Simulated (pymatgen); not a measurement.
# Two forms of Rb₃FeF₆ told apart by their powder lines

Rb₃FeF₆ is shown here in two structures: cubic Fm3̄m with a = 9.064 Å, and tetragonal I4/mmm with a = 6.561 Å and c = 9.519 Å; both cells were computed by DFT. Both are simulations from the crystal structure: X-rays of 1 Å, from 1° to 30°, kinematic theory, B factors of 0.6 to 0.9 Å². Lines under 2 % of the strongest are left out.

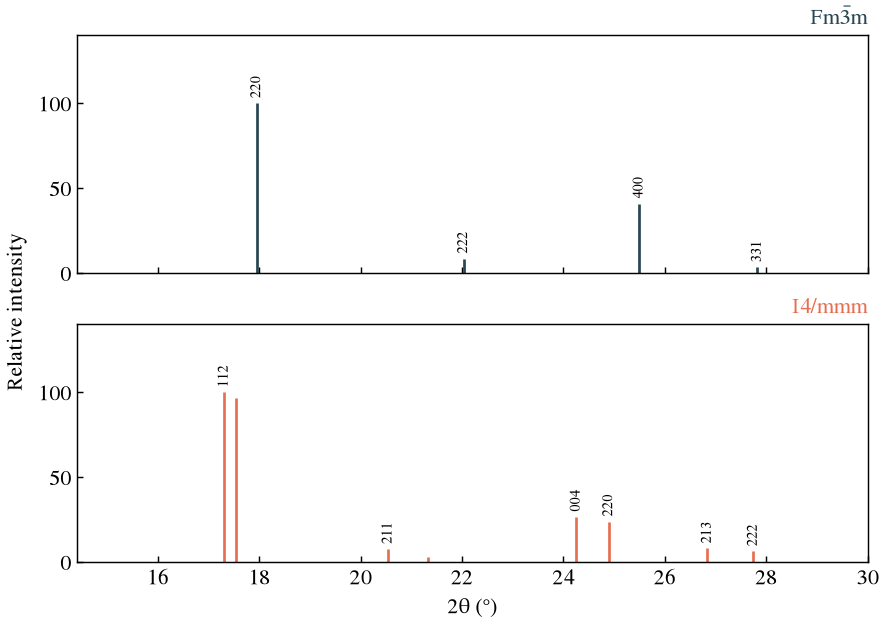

A line at 17.31° (100 %) points to I4/mmm: Fm3̄m has none within 0.6° of it. The Fm3̄m form takes 18.6 Å³ an atom, the I4/mmm form 20.5 Å³. The simulation doesn't tell which of the two is stable.

Wall times of the underlying runs (pymatgen, X-ray powder pattern, Rb3FeF6): 2 runs, 1.5 to 1.9 s each, on 1 thread of Arm Neoverse V1, shared host.
